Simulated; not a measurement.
**Run report: BSiHClF₃, molecular dynamics**

System: BSiHClF₃.
Method: RKS PBE/def2-SVP.

The geometry comes from this level: PBE0-D4/def2-TZVP.

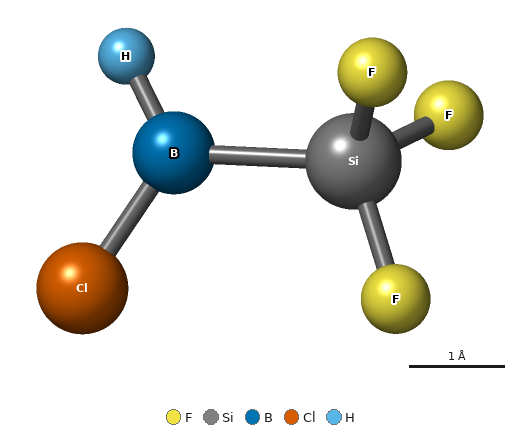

*The input geometry (ball-and-stick view, seen at a tilt).*

## The input
```yaml
crystal:
  periodic: [false, false, false]
  atoms:
    - {symbol: F, position_ang: [0.162028, -1.080473, 1.685778]}
    - {symbol: Si, position_ang: [0.077635, -0.824831, 0.130561]}
    - {symbol: F, position_ang: [-1.161360, -1.643800, -0.411374]}
    - {symbol: F, position_ang: [1.378189, -1.448387, -0.516757]}
    - {symbol: B, position_ang: [-0.092403, 1.119276, -0.349061]}
    - {symbol: Cl, position_ang: [-0.136912, 2.317371, 0.893465]}
    - {symbol: H, position_ang: [-0.165977, 1.492846, -1.478311]}
basis:
  gaussian: {orbitals: def2-SVP}
hamiltonian: {xc: {name: PBE}}
md: {timestep: 2 fs, n_steps: 20, ensemble: nvt_nose_hoover, temperature: 700, initial_velocities: maxwell_boltzmann, seed: 308}
```

Command:
```bash
dft run in.yaml --threads 4 --pin off --events-out ev --progress --plain --max-ram 10444MiB
```

## Log
```
Functional definition: PBE
  name "PBE"
  cite "Perdew, Burke & Ernzerhof, Phys. Rev. Lett. 77, 3865 (1996) doi:10.1103/PhysRevLett.77.3865"
  parent pbe
  parameter kappa = 0.804
  parameter beta = 0.06672455060314922
  exchange = pbe_x(kappa = kappa, mu = beta*pi^2/3)
  correlation = pbe_c(beta = beta)
1047 factors; their error is unknown
mean field evaluation 1: about -29212.4819 eV, gradient 5.3e1 eV
mean field evaluation 2: about -29203.1457 eV, gradient 9.4e1 eV
mean field evaluation 4: about -29217.4109 eV, gradient 4.9e0 eV
mean field evaluation 8: about -29217.4780 eV, gradient 1.0e-1 eV
mean field evaluation 16: about -29217.4037 eV, gradient 8.0e-5 eV
mean field -29217.40371111 eV, -1073.7197821156 hartree, gradient 2.8e-5 eV, S^2 0.000000; 0 other end points of the search recorded, 0 dependent functions left out
the calculation of the forces begins
reference -29217.40374226 eV, -1073.7197832605 hartree; 32, 32 occupied and 65, 65 virtual orbitals, 1047 factors
md step     0: t =     0.00 fs  T =   700.0 K  F+E_penalty+E_count = -29217.40371111 eV  E_kin = 0.452410 eV  conserved = -29216.95130111 eV  (27 SCF iters)
these checks for a lower state are left out or cut short: starts, cluster_reference, orbital_swaps, neighbouring_geometries, increment
1047 factors; their error is unknown
mean field -29217.38855908 eV, -1073.7192252890 hartree, gradient 1.2e-5 eV, S^2 0.000000; 0 other end points of the search recorded, 0 dependent functions left out
[... from here on the field's lines of each further geometry are left out, up to the last ...]
md step     1: t =     2.00 fs  T =   677.6 K  F+E_penalty+E_count = -29217.38855908 eV  E_kin = 0.437945 eV  conserved = -29216.95061559 eV  (28 SCF iters)
md step     2: t =     4.00 fs  T =   657.3 K  F+E_penalty+E_count = -29217.37645424 eV  E_kin = 0.424827 eV  conserved = -29216.95164125 eV  (27 SCF iters)
md step     3: t =     6.00 fs  T =   631.7 K  F+E_penalty+E_count = -29217.35797106 eV  E_kin = 0.408239 eV  conserved = -29216.94977810 eV  (28 SCF iters)
md step     4: t =     8.00 fs  T =   629.2 K  F+E_penalty+E_count = -29217.35648820 eV  E_kin = 0.406662 eV  conserved = -29216.94993488 eV  (28 SCF iters)
md step     5: t =    10.00 fs  T =   644.6 K  F+E_penalty+E_count = -29217.36882852 eV  E_kin = 0.416616 eV  conserved = -29216.95241620 eV  (28 SCF iters)
md step     6: t =    12.00 fs  T =   635.8 K  F+E_penalty+E_count = -29217.36218917 eV  E_kin = 0.410947 eV  conserved = -29216.95157010 eV  (28 SCF iters)
md step     7: t =    14.00 fs  T =   608.8 K  F+E_penalty+E_count = -29217.34443881 eV  E_kin = 0.393438 eV  conserved = -29216.95147953 eV  (29 SCF iters)
md step     8: t =    16.00 fs  T =   558.2 K  F+E_penalty+E_count = -29217.31359001 eV  E_kin = 0.360743 eV  conserved = -29216.95350728 eV  (28 SCF iters)
md step     9: t =    18.00 fs  T =   459.5 K  F+E_penalty+E_count = -29217.24691819 eV  E_kin = 0.296948 eV  conserved = -29216.95084417 eV  (29 SCF iters)
md step    10: t =    20.00 fs  T =   359.2 K  F+E_penalty+E_count = -29217.18012019 eV  E_kin = 0.232122 eV  conserved = -29216.94911698 eV  (29 SCF iters)
md step    11: t =    22.00 fs  T =   292.7 K  F+E_penalty+E_count = -29217.13837239 eV  E_kin = 0.189172 eV  conserved = -29216.95059473 eV  (29 SCF iters)
md step    12: t =    24.00 fs  T =   241.9 K  F+E_penalty+E_count = -29217.10412950 eV  E_kin = 0.156362 eV  conserved = -29216.94947025 eV  (29 SCF iters)
md step    13: t =    26.00 fs  T =   232.0 K  F+E_penalty+E_count = -29217.09505569 eV  E_kin = 0.149931 eV  conserved = -29216.94718165 eV  (29 SCF iters)
md step    14: t =    28.00 fs  T =   292.3 K  F+E_penalty+E_count = -29217.13718333 eV  E_kin = 0.188890 eV  conserved = -29216.95083723 eV  (28 SCF iters)
md step    15: t =    30.00 fs  T =   366.8 K  F+E_penalty+E_count = -29217.18507626 eV  E_kin = 0.237082 eV  conserved = -29216.95125290 eV  (28 SCF iters)
md step    16: t =    32.00 fs  T =   435.5 K  F+E_penalty+E_count = -29217.22777418 eV  E_kin = 0.281468 eV  conserved = -29216.95053650 eV  (28 SCF iters)
md step    17: t =    34.00 fs  T =   503.2 K  F+E_penalty+E_count = -29217.27271812 eV  E_kin = 0.325207 eV  conserved = -29216.95297833 eV  (28 SCF iters)
md step    18: t =    36.00 fs  T =   523.9 K  F+E_penalty+E_count = -29217.28587927 eV  E_kin = 0.338605 eV  conserved = -29216.95417977 eV  (28 SCF iters)
md step    19: t =    38.00 fs  T =   481.7 K  F+E_penalty+E_count = -29217.25354167 eV  E_kin = 0.311337 eV  conserved = -29216.95059596 eV  (28 SCF iters)
the calculation of the forces begins
reference -29217.22104426 eV, -1073.7130692330 hartree; 32, 32 occupied and 65, 65 virtual orbitals, 1047 factors
1047 factors; their error is unknown
mean field evaluation 192: about -29217.2210 eV, gradient 1.1e-2 eV
mean field -29217.22101382 eV, -1073.7130681141 hartree, gradient 1.4e-5 eV, S^2 0.000000; 1 other end points of the search recorded, 0 dependent functions left out
the calculation of the forces begins
reference -29217.22104426 eV, -1073.7130692330 hartree; 32, 32 occupied and 65, 65 virtual orbitals, 1047 factors
md step    20: t =    40.00 fs  T =   433.4 K  F+E_penalty+E_count = -29217.22101382 eV  E_kin = 0.280118 eV  conserved = -29216.95072350 eV  (28 SCF iters)
```

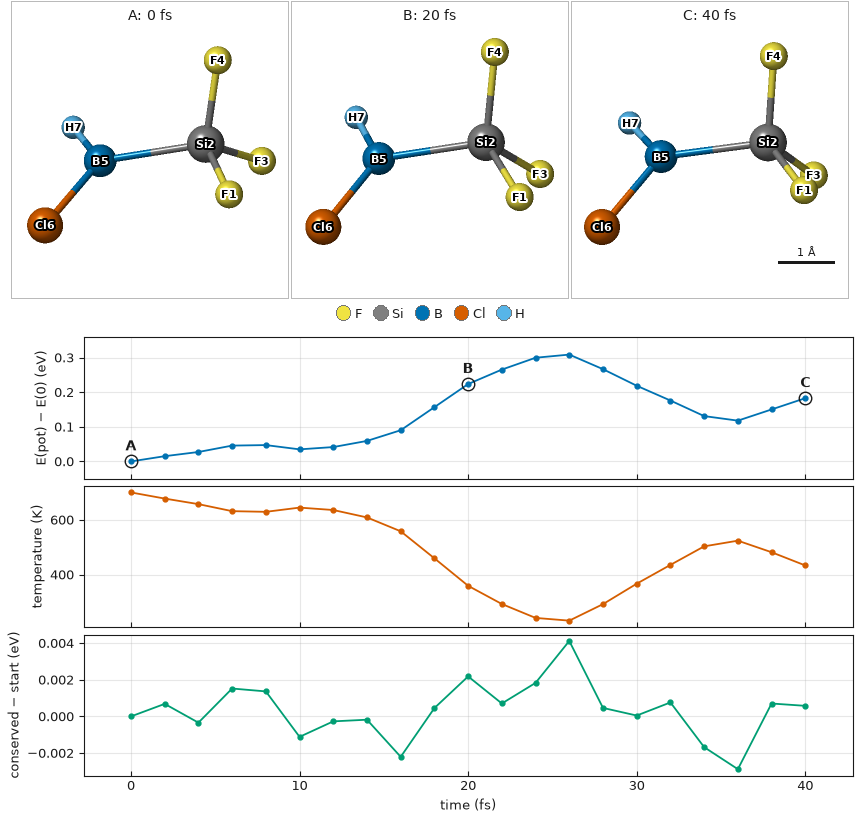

*Frames of the molecular dynamics (ball-and-stick, seen at a tilt) above the curves, on which the letters mark them.*

The trajectory kept here has 21 frames over 40 fs. The temperature starts at 700 K, ranges from 232 to 700 K and averages 378 K over the second half. The potential energy ends 0.183 eV above its first value. The conserved quantity stays within 0.007 eV. After an unweighted best fit of the last frame on the first, the root-mean-square displacement is 0.18 Å.

```
Total energy: -29217.22104426 eV, -1073.7130692330 hartree
Atom 0 at     0.149289    -1.351804     1.665372 Å, force     0.523879    -0.448095     1.948207 eV/Å
Atom 1 at     0.149083    -0.877542     0.166742 Å, force    -0.962216     1.752476    -0.962538 eV/Å
Atom 2 at    -1.297873    -1.446238    -0.288320 Å, force    -0.023995    -0.428660    -0.744236 eV/Å
Atom 3 at     1.475409    -1.394975    -0.557656 Å, force     0.518305    -0.851786    -0.481005 eV/Å
Atom 4 at     0.055139     1.072177    -0.312026 Å, force    -0.283091     0.500638     0.571413 eV/Å
Atom 5 at    -0.216647     2.383757     0.818781 Å, force     0.064456    -0.179065     0.304662 eV/Å
Atom 6 at     0.045892     1.515550    -1.420849 Å, force     0.162660    -0.345508    -0.636504 eV/Å
Dipole moment:     0.075664     0.235561    -0.075931 e Å
```

## Trajectory as extended XYZ (Å, eV, eV/Å), 21 frames, from step=0 to step=20
```
7
Properties=species:S:1:pos:R:3:forces:R:3 step=0 time_fs=0.0 energy=-29217.40371 temperature=700.0
F     0.1620   -1.0805    1.6858    0.0917  -0.2635   1.7266
Si    0.0776   -0.8248    0.1306   -0.1534   1.7315  -0.4377
F    -1.1614   -1.6438   -0.4114   -1.3458  -0.8783  -0.5993
F     1.3782   -1.4484   -0.5168    1.4123  -0.6670  -0.7153
B    -0.0924    1.1193   -0.3491    0.0412  -0.4146   0.2145
Cl   -0.1369    2.3174    0.8935   -0.0151   0.3452   0.3026
H    -0.1660    1.4928   -1.4783   -0.0309   0.1467  -0.4915
7
Properties=species:S:1:pos:R:3:forces:R:3 step=1 time_fs=2.0 energy=-29217.38856 temperature=677.6
F     0.1535   -1.0960    1.6807    0.1733  -0.3067   2.0310
Si    0.0909   -0.8316    0.1339   -0.8119   1.7571  -0.9355
F    -1.1797   -1.6341   -0.3988   -0.8747  -0.6463  -0.4819
F     1.3901   -1.4420   -0.5205    1.4540  -0.7569  -0.7396
B    -0.0909    1.1192   -0.3507    0.1526  -0.3397   0.2637
Cl   -0.1406    2.3207    0.8887   -0.0406   0.3294   0.4564
H    -0.1390    1.5539   -1.4578   -0.0526  -0.0370  -0.5941
7
Properties=species:S:1:pos:R:3:forces:R:3 step=2 time_fs=4.0 energy=-29217.37645 temperature=657.3
F     0.1452   -1.1121    1.6798    0.2388  -0.3075   2.0732
Si    0.1031   -0.8360    0.1360   -1.3325   1.5583  -1.2466
F    -1.1998   -1.6257   -0.3872   -0.3401  -0.3789  -0.3502
F     1.4049   -1.4371   -0.5258    1.3224  -0.7527  -0.6765
B    -0.0888    1.1179   -0.3513    0.2321   0.0238  -0.2235
Cl   -0.1444    2.3244    0.8844   -0.0659   0.2887   0.5675
H    -0.1141    1.6135   -1.4600   -0.0548  -0.4317  -0.1440
7
Properties=species:S:1:pos:R:3:forces:R:3 step=3 time_fs=6.0 energy=-29217.35797 temperature=631.7
F     0.1375   -1.1288    1.6831    0.2938  -0.2581   1.8317
Si    0.1135   -0.8382    0.1364   -1.6493   1.2107  -1.3104
F    -1.2206   -1.6181   -0.3762    0.1767  -0.1263  -0.2359
F     1.4225   -1.4337   -0.5325    1.0295  -0.6661  -0.5321
B    -0.0858    1.1167   -0.3528    0.3067   0.3842  -0.6102
Cl   -0.1483    2.3284    0.8807   -0.0868   0.2237   0.6081
H    -0.0912    1.6566   -1.4677   -0.0706  -0.7681   0.2487
7
Properties=species:S:1:pos:R:3:forces:R:3 step=4 time_fs=8.0 energy=-29217.35649 temperature=629.2
F     0.1303   -1.1461    1.6901    0.3437  -0.1610   1.3542
Si    0.1216   -0.8388    0.1349   -1.7566   0.7932  -1.1407
F    -1.2410   -1.6107   -0.3658    0.6224   0.0824  -0.1559
F     1.4421   -1.4317   -0.5402    0.6155  -0.5209  -0.3280
B    -0.0818    1.1169   -0.3564    0.3667   0.4949  -0.5417
Cl   -0.1522    2.3326    0.8777   -0.1005   0.1439   0.5729
H    -0.0711    1.6702   -1.4659   -0.0912  -0.8324   0.2392
7
Properties=species:S:1:pos:R:3:forces:R:3 step=5 time_fs=10.0 energy=-29217.36883 temperature=644.6
F     0.1239   -1.1636    1.6999    0.3909  -0.0299   0.7369
Si    0.1273   -0.8383    0.1319   -1.6870   0.3656  -0.8017
F    -1.2602   -1.6032   -0.3557    0.9725   0.2370  -0.1145
F     1.4630   -1.4308   -0.5486    0.1337  -0.3437  -0.0946
B    -0.0765    1.1188   -0.3620    0.3939   0.3058  -0.0092
Cl   -0.1563    2.3370    0.8753   -0.1047   0.0608   0.4665
H    -0.0544    1.6520   -1.4549   -0.0994  -0.5955  -0.1834
7
Properties=species:S:1:pos:R:3:forces:R:3 step=6 time_fs=12.0 energy=-29217.36219 temperature=635.8
F     0.1182   -1.1813    1.7111    0.4343   0.1151   0.0865
Si    0.1306   -0.8373    0.1278   -1.4848  -0.0374  -0.3713
F    -1.2774   -1.5951   -0.3458    1.2223   0.3392  -0.1093
F     1.4841   -1.4305   -0.5572   -0.3646  -0.1583   0.1387
B    -0.0698    1.1218   -0.3676    0.3836  -0.0085   0.6636
Cl   -0.1605    2.3415    0.8735   -0.0978  -0.0167   0.2995
H    -0.0416    1.6110   -1.4509   -0.0930  -0.2334  -0.7077
7
Properties=species:S:1:pos:R:3:forces:R:3 step=7 time_fs=14.0 energy=-29217.34444 temperature=608.8
F     0.1135   -1.1987    1.7226    0.4714   0.2541  -0.5115
Si    0.1319   -0.8363    0.1232   -1.1918  -0.3960   0.0832
F    -1.2921   -1.5864   -0.3362    1.3769   0.3951  -0.1346
F     1.5046   -1.4306   -0.5655   -0.8387   0.0172   0.3498
B    -0.0617    1.1248   -0.3708    0.3532  -0.1240   0.7892
Cl   -0.1647    2.3459    0.8719   -0.0802  -0.0780   0.1019
H    -0.0323    1.5611   -1.4741   -0.0908  -0.0685  -0.6780
7
Properties=species:S:1:pos:R:3:forces:R:3 step=8 time_fs=16.0 energy=-29217.31359 temperature=558.2
F     0.1097   -1.2156    1.7330    0.5002   0.3736  -1.0061
Si    0.1316   -0.8359    0.1187   -0.8446  -0.6798   0.5083
F    -1.3041   -1.5769   -0.3268    1.4433   0.4090  -0.1841
F     1.5233   -1.4306   -0.5732   -1.2587   0.1684   0.5256
B    -0.0523    1.1274   -0.3712    0.3099  -0.0510   0.2320
Cl   -0.1691    2.3503    0.8705   -0.0543  -0.1179  -0.0891
H    -0.0264    1.5085   -1.5232   -0.0957  -0.1023   0.0134
7
Properties=species:S:1:pos:R:3:forces:R:3 step=9 time_fs=18.0 energy=-29217.24692 temperature=459.5
F     0.1069   -1.2318    1.7413    0.5205   0.4663  -1.3753
Si    0.1301   -0.8364    0.1149   -0.4732  -0.8505   0.8676
F    -1.3131   -1.5666   -0.3177    1.4266   0.3811  -0.2519
F     1.5395   -1.4303   -0.5797   -1.6036   0.2830   0.6607
B    -0.0418    1.1297   -0.3708    0.2391  -0.0683  -0.3206
Cl   -0.1735    2.3545    0.8689   -0.0231  -0.1451  -0.2570
H    -0.0243    1.4520   -1.5718   -0.0863  -0.0665   0.6766
7
Properties=species:S:1:pos:R:3:forces:R:3 step=10 time_fs=20.0 energy=-29217.18012 temperature=359.2
F     0.1051   -1.2470    1.7469    0.5337   0.5283  -1.6141
Si    0.1280   -0.8381    0.1123   -0.0988  -0.8902   1.1464
F    -1.3192   -1.5554   -0.3092    1.3313   0.3124  -0.3337
F     1.5524   -1.4294   -0.5849   -1.8612   0.3539   0.7537
B    -0.0305    1.1319   -0.3715    0.1415  -0.2487  -0.3897
Cl   -0.1780    2.3586    0.8671    0.0122  -0.1736  -0.4026
H    -0.0254    1.3929   -1.5946   -0.0586   0.1178   0.8401
7
Properties=species:S:1:pos:R:3:forces:R:3 step=11 time_fs=22.0 energy=-29217.13837 temperature=292.7
F     0.1045   -1.2611    1.7492    0.5416   0.5580  -1.7254
Si    0.1258   -0.8410    0.1113    0.2630  -0.8091   1.3385
F    -1.3226   -1.5437   -0.3014    1.1667   0.2085  -0.4253
F     1.5615   -1.4278   -0.5886   -2.0285   0.3807   0.8071
B    -0.0186    1.1331   -0.3736    0.0332  -0.5090   0.1080
Cl   -0.1824    2.3625    0.8649    0.0507  -0.2122  -0.5278
H    -0.0288    1.3383   -1.5851   -0.0268   0.3832   0.4248
7
Properties=species:S:1:pos:R:3:forces:R:3 step=12 time_fs=24.0 energy=-29217.10413 temperature=241.9
F     0.1049   -1.2741    1.7480    0.5468   0.5561  -1.7136
Si    0.1238   -0.8450    0.1121    0.5946  -0.6368   1.4308
F    -1.3236   -1.5315   -0.2944    0.9506   0.0811  -0.5205
F     1.5665   -1.4255   -0.5906   -2.1091   0.3681   0.8261
B    -0.0067    1.1325   -0.3754   -0.0667  -0.7288   0.9199
Cl   -0.1868    2.3662    0.8620    0.0903  -0.2575  -0.6216
H    -0.0332    1.2983   -1.5594   -0.0065   0.6178  -0.3212
7
Properties=species:S:1:pos:R:3:forces:R:3 step=13 time_fs=26.0 energy=-29217.09506 temperature=232.0
F     0.1064   -1.2860    1.7433    0.5511   0.5239  -1.5809
Si    0.1228   -0.8499    0.1148    0.8707  -0.4074   1.4046
F    -1.3227   -1.5191   -0.2885    0.7085  -0.0535  -0.6123
F     1.5673   -1.4223   -0.5910   -2.1091   0.3232   0.8159
B     0.0051    1.1293   -0.3738   -0.1610  -0.7845   1.2911
Cl   -0.1911    2.3695    0.8585    0.1261  -0.2941  -0.6582
H    -0.0379    1.2820   -1.5460    0.0137   0.6924  -0.6601
7
Properties=species:S:1:pos:R:3:forces:R:3 step=14 time_fs=28.0 energy=-29217.13718 temperature=292.3
F     0.1091   -1.2969    1.7354    0.5560   0.4609  -1.3257
Si    0.1229   -0.8554    0.1195    1.0576  -0.1459   1.2481
F    -1.3204   -1.5068   -0.2838    0.4682  -0.1804  -0.6941
F     1.5637   -1.4185   -0.5897   -2.0283   0.2498   0.7768
B     0.0163    1.1233   -0.3677   -0.2743  -0.6278   0.7756
Cl   -0.1953    2.3726    0.8543    0.1533  -0.3129  -0.6248
H    -0.0421    1.2921   -1.5578    0.0675   0.5564  -0.1559
7
Properties=species:S:1:pos:R:3:forces:R:3 step=15 time_fs=30.0 energy=-29217.18508 temperature=366.8
F     0.1129   -1.3068    1.7247    0.5612   0.3650  -0.9448
Si    0.1244   -0.8611    0.1260    1.1182   0.1400   0.9666
F    -1.3171   -1.4948   -0.2805    0.2535  -0.2896  -0.7602
F     1.5561   -1.4142   -0.5868   -1.8562   0.1454   0.7021
B     0.0265    1.1151   -0.3587   -0.3873  -0.3325   0.0275
Cl   -0.1993    2.3753    0.8493    0.1712  -0.3244  -0.5400
H    -0.0436    1.3236   -1.5756    0.1394   0.2960   0.5489
7
Properties=species:S:1:pos:R:3:forces:R:3 step=16 time_fs=32.0 energy=-29217.22777 temperature=435.5
F     0.1179   -1.3160    1.7122    0.5655   0.2340  -0.4413
Si    0.1275   -0.8666    0.1337    1.0201   0.4549   0.5813
F    -1.3133   -1.4835   -0.2788    0.0832  -0.3746  -0.8058
F     1.5446   -1.4096   -0.5825   -1.5786   0.0052   0.5799
B     0.0353    1.1057   -0.3497   -0.4574  -0.0220  -0.3148
Cl   -0.2031    2.3777    0.8438    0.1798  -0.3357  -0.4228
H    -0.0399    1.3665   -1.5724    0.1874   0.0383   0.8236
7
Properties=species:S:1:pos:R:3:forces:R:3 step=17 time_fs=34.0 energy=-29217.27272 temperature=503.2
F     0.1240   -1.3248    1.6987    0.5665   0.0705   0.1642
Si    0.1320   -0.8714    0.1423    0.7433   0.8019   0.1267
F    -1.3093   -1.4728   -0.2786   -0.0287  -0.4316  -0.8273
F     1.5299   -1.4050   -0.5770   -1.1868  -0.1734   0.3996
B     0.0426    1.0961   -0.3417   -0.4651   0.1916  -0.1066
Cl   -0.2067    2.3798    0.8378    0.1766  -0.3393  -0.2755
H    -0.0289    1.4110   -1.5377    0.1943  -0.1198   0.5189
7
Properties=species:S:1:pos:R:3:forces:R:3 step=18 time_fs=36.0 energy=-29217.28588 temperature=523.9
F     0.1313   -1.3334    1.6855    0.5614  -0.1136   0.8228
Si    0.1376   -0.8752    0.1511    0.2903   1.1658  -0.3421
F    -1.3053   -1.4631   -0.2802   -0.0772  -0.4582  -0.8225
F     1.5128   -1.4007   -0.5707   -0.6856  -0.3859   0.1564
B     0.0482    1.0872   -0.3341   -0.4190   0.2483   0.4989
Cl   -0.2102    2.3814    0.8315    0.1574  -0.3209  -0.0964
H    -0.0105    1.4509   -1.4830    0.1727  -0.1355  -0.2172
7
Properties=species:S:1:pos:R:3:forces:R:3 step=19 time_fs=38.0 energy=-29217.25354 temperature=481.7
F     0.1397   -1.3423    1.6740    0.5476  -0.2966   1.4524
Si    0.1435   -0.8774    0.1594   -0.3034   1.5026  -0.7388
F    -1.3015   -1.4542   -0.2835   -0.0690  -0.4552  -0.7929
F     1.4942   -1.3972   -0.5640   -0.1001  -0.6192  -0.1443
B     0.0523    1.0792   -0.3247   -0.3551   0.2705   0.9260
Cl   -0.2135    2.3827    0.8251    0.1192  -0.2684   0.1058
H     0.0146    1.4858   -1.4365    0.1607  -0.1336  -0.8082
7
Properties=species:S:1:pos:R:3:forces:R:3 step=20 time_fs=40.0 energy=-29217.22101 temperature=433.4
F     0.1493   -1.3518    1.6654    0.5239  -0.4481   1.9482
Si    0.1491   -0.8775    0.1667   -0.9622   1.7525  -0.9625
F    -1.2979   -1.4462   -0.2883   -0.0240  -0.4287  -0.7442
F     1.4754   -1.3950   -0.5577    0.5183  -0.8518  -0.4810
B     0.0551    1.0722   -0.3120   -0.2831   0.5006   0.5714
Cl   -0.2166    2.3838    0.8188    0.0645  -0.1791   0.3047
H     0.0459    1.5155   -1.4208    0.1627  -0.3455  -0.6365
```

## Results in brief

| quantity | value |
| --- | --- |
| outcome | finished |
| mean temperature over the second half | 378 K |
| trajectory | 20 steps, 40 fs |
| ensemble | nvt_nose_hoover |
| temperature in the input | 700 K |
| time step | 2 fs |
| potential energy (last step) | −29217.2210 eV |
| SCF solution under orbital rotations (last step) | stable |
| largest force (length of the vector) (last step) | 2.219 eV/Å |
| dipole moment (last step) | 1.24 D |
| hardware | 4 threads of Arm Neoverse N1, 23 GiB of memory available, shared host |
| wall time | 29 s (CPU time 1.8 min) |
| peak memory | 0.42 GiB |

## Notes

So short a trajectory is not equilibrated. The mean temperature stays far from the 700 K of the thermostat over the second half: the run isn't equilibrated.
